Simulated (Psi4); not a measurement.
# M06-L/aug-cc-pVDZ run of CH2F2 (difluoromethane)

Aim: the energy change on altering one bond length of CH2F2 (difluoromethane) at M06-L/aug-cc-pVDZ, from 2 runs. 

Program for the calculation: Psi4 1.11.

**What was measured.**

NIST CCCBDB quotes, for the gas: dipole moment 1.97 D.

The results are compared with them further down.

## (1) Starting point

CH2F2 has 5 atoms, charge 0, and is taken as a singlet. SMILES: `FCF`. Geometry: relaxed at PBE0-D4/def2-TZVP.

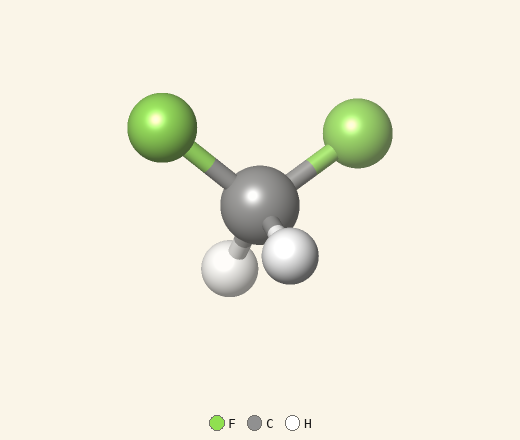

The structure, seen from a chosen angle (fluorine green, carbon grey, hydrogen white).

## (2) Energy and forces at M06-L/aug-cc-pVDZ

File ch2f2.inp:

```
memory 1600 mb

molecule {
  F     -1.073300     0.191200     0.698300
  C      0.010100    -0.016900    -0.082300
  F      1.090500    -0.179200     0.713200
  H     -0.142700    -0.932900    -0.659500
  H      0.165300     0.864200    -0.711100
  units angstrom
  symmetry c1
  no_reorient
  no_com
}

set globals {
  puream               true
  e_convergence        1e-09
  d_convergence        1e-08
  scf_type             pk
  dft_radial_points    99
  dft_spherical_points 590
}

e, wfn = gradient('m06-l/aug-cc-pVDZ', return_wfn=True)
oeprop(wfn, 'QUADRUPOLE', 'LOWDIN_CHARGES', 'MAYER_INDICES', title='M06-L')
```

Run with:

```console
$ psi4 -i ch2f2.inp -o ch2f2.out -n 1
```

ch2f2.out:

```text
[...]
  Running in c1 symmetry.
[...]
  Nuclear repulsion =   77.468210530799936
[...]
  Multiplicity = 1
[...]
  Nalpha       = 13
  Nbeta        = 13
[...]
    Number of basis functions: 87
[...]
   @RKS iter   1:  -238.90150369594593   -3.07553e-01   5.04230e-03 DIIS/ADIIS
[...]
   @RKS iter  11:  -238.98180739216409   -1.98952e-12   1.44670e-09 DIIS
[...]
    Orbital Energies [Eh]
    ---------------------
    Doubly Occupied:
       1A    -24.536281     2A    -24.536273     3A    -10.221269
       4A     -1.245768     5A     -1.193270     6A     -0.676607
       7A     -0.516473     8A     -0.511346     9A     -0.509302
      10A     -0.386146    11A     -0.379303    12A     -0.367888
      13A     -0.309150
[...]
  @RKS Final Energy:  -238.98180739216409
   => Energetics <=
    Nuclear Repulsion Energy =             77.4682105307999365
    One-Electron Energy =                -484.6569721892724374
    Two-Electron Energy =                 195.2806828665624153
    DFT Exchange-Correlation Energy =     -27.0737286002539932
    Empirical Dispersion Energy =           0.0000000000000000
    VV10 Nonlocal Energy =                  0.0000000000000000
    Total Energy =                       -238.9818073921640860
[...]
  -Total Gradient:
     Atom            X                  Y                   Z
    ------   -----------------  -----------------  -----------------
       1        0.008133130470    -0.001566763641    -0.006132124567
       2       -0.000033288015     0.000107246295     0.006071776180
       3       -0.008106667532     0.001214606183    -0.006247576567
       4        0.000566879320     0.003415730226     0.003063714083
       5       -0.000560024419    -0.003171710246     0.003217045651
[...]
 Multipole Moments:
 ------------------------------------------------------------------------------------
     Multipole            Electronic (a.u.)      Nuclear  (a.u.)        Total (a.u.)
 ------------------------------------------------------------------------------------
 L = 1.  Multiply by 2.5417464519 to convert [e a0] to [Debye]
 Dipole X            :         -0.4484196            0.4497548            0.0013352
 Dipole Y            :          0.0966860           -0.1173520           -0.0206660
 Dipole Z            :        -21.1932440           20.4829304           -0.7103136
 Magnitude           :                                                    0.7106154
 L = 2.  Multiply by 1.3450342976 to convert [e a0^2] to [Debye ang]
 Quadrupole XX       :        -89.3401819           75.4164886          -13.9236933
 Quadrupole XY       :         12.3350636          -11.8942888            0.4407748
[...]
```

It took 55 s on 1 thread of AMD EPYC 7R43 (Zen 3), shared host; peak memory 0.92 GiB.

## (3) The distorted shape: a single-point energy at M06-L/aug-cc-pVDZ

File job.py:

```python
import psi4

psi4.set_memory(1600000000)
psi4.set_num_threads(1)
psi4.set_output_file('ch2f2.out', False)

mol = psi4.geometry("""
F     -2.38019320    -1.63677305     2.74553773
C     -0.33286392    -2.03002506     1.27041752
F      1.70879619    -2.33672761     2.77369465
H     -0.62161407    -3.76101419     0.17966760
H      0.31237173     1.63310132    -1.34378425
units bohr
symmetry c1
no_reorient
no_com
""")

psi4.set_options(dict(puream=True, e_convergence=1e-09, d_convergence=1e-08, scf_type='pk', dft_radial_points=99, dft_spherical_points=590))

energy_value = psi4.energy("m06-l/aug-cc-pVDZ")
print('E =', round(energy_value, 9))
```

Run with:

```console
$ python job.py
```

ch2f2.out:

```text
[...]
  Running in c1 symmetry.
[...]
  Nuclear repulsion =   74.049094968906871
[...]
  Multiplicity = 1
[...]
  Nalpha       = 13
  Nbeta        = 13
[...]
    Number of basis functions: 87
[...]
   @RKS iter   1:  -238.62837262597765   -2.29258e-01   6.16838e-03 DIIS/ADIIS
[...]
   @RKS iter  14:  -238.81564095279344    2.55795e-13   7.88549e-10 DIIS
[...]
    Orbital Energies [Eh]
    ---------------------
    Doubly Occupied:
       1A    -24.579252     2A    -24.579244     3A    -10.276621
       4A     -1.280004     5A     -1.228330     6A     -0.683957
       7A     -0.548745     8A     -0.539064     9A     -0.485224
      10A     -0.419809    11A     -0.400514    12A     -0.394010
      13A     -0.249355
[...]
  @RKS Final Energy:  -238.81564095279344
   => Energetics <=
    Nuclear Repulsion Energy =             74.0490949689068714
    One-Electron Energy =                -477.1082780253422015
    Two-Electron Energy =                 191.0675139673574279
    DFT Exchange-Correlation Energy =     -26.8239718637155278
    Empirical Dispersion Energy =           0.0000000000000000
    VV10 Nonlocal Energy =                  0.0000000000000000
    Total Energy =                       -238.8156409527934443
[...]
 Multipole Moments:
 ------------------------------------------------------------------------------------
     Multipole            Electronic (a.u.)      Nuclear  (a.u.)        Total (a.u.)
 ------------------------------------------------------------------------------------
 L = 1.  Multiply by 2.5417464519 to convert [e a0] to [Debye]
 Dipole X            :          8.2570022           -8.3489990           -0.0919967
 Dipole Y            :         49.5247282          -50.0695692           -0.5448410
 Dipole Z            :        -56.3193497           56.1314799           -0.1878698
 Magnitude           :                                                    0.5836182
[...]
```

The script printed:

```text
E = -238.815640953
```

Run time: 47 s. Hardware: 1 thread of AMD EPYC 7R43 (Zen 3), shared host; peak memory 0.91 GiB.

## (4) Results

Level: M06-L/aug-cc-pVDZ.

| quantity | value |
| --- | --- |
| first shape: total energy | -238.98181 Eh |
| first shape: dipole moment | 1.81 D |
| first shape: HOMO energy | -8.41 eV |
| first shape: LUMO energy | -0.16 eV |
| first shape: HOMO–LUMO gap | 8.26 eV |
| first shape: largest force on an atom | 0.530 eV/Å |
| distorted shape: total energy | -238.81564 Eh |
| distorted shape: dipole moment | 1.48 D |
| distorted shape: HOMO energy | -6.79 eV |
| distorted shape: LUMO energy | -4.38 eV |
| distorted shape: HOMO–LUMO gap | 2.40 eV |
| energy change with the C2–H5 bond stretched from 1.094 to 2.406 Å | 4.522 eV |

In words: One bond (distorted shape) is far stretched, which a spin-restricted single reference describes badly; a broken-symmetry solution may lie lower. With the C2–H5 bond stretched from 1.094 to 2.406 Å the energy rises by 4.52 eV (104 kcal/mol). The first shape isn't relaxed at this level, so the change isn't measured from a minimum. A restricted reference can't describe the breaking bond well at this length. The largest force (first shape) is 0.53 eV/Å: the shape isn't a stationary point for this species at this level. The measured dipole moment is 1.97 D (NIST CCCBDB); the computed value is 0.16 D (8 %) too low.
